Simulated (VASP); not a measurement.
# The band structure of TiSi₂, by element

TiSi₂ (space group Cmcm, No. 63), with a = 3.499 Å, b = 13.236 Å and c = 3.537 Å. Computed with PBE in VASP (8 × 8 × 8 k-points). The size of the dots shows how much of each state lies on each element, as shares of the weight projected on atoms.

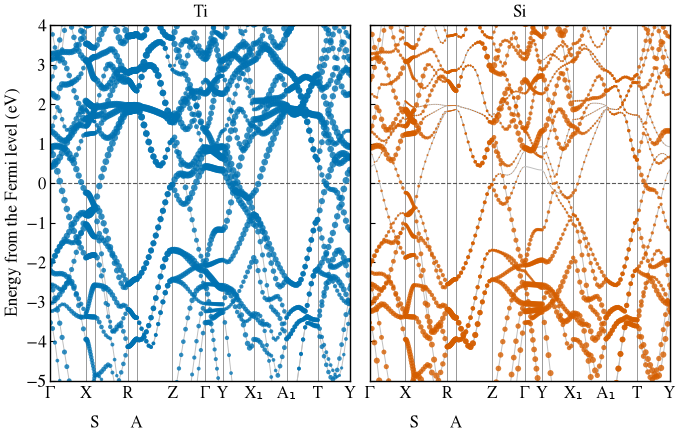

Within 0.3 eV of the Fermi level the states on these lines have 83 % of their weight on Ti and 17 % on Si. The structure is taken as given: this run doesn't tell whether it is the form that the compound takes at room conditions.

The run (VASP, SCF and bands, PBE+D3(BJ), TiSi2, 6 atoms, k-mesh 8×8×8, cutoff 400 eV) took 74 s on 4 MPI ranks of Intel Xeon Platinum 8259CL at 2.50GHz (Skylake/Cascade Lake), shared host.
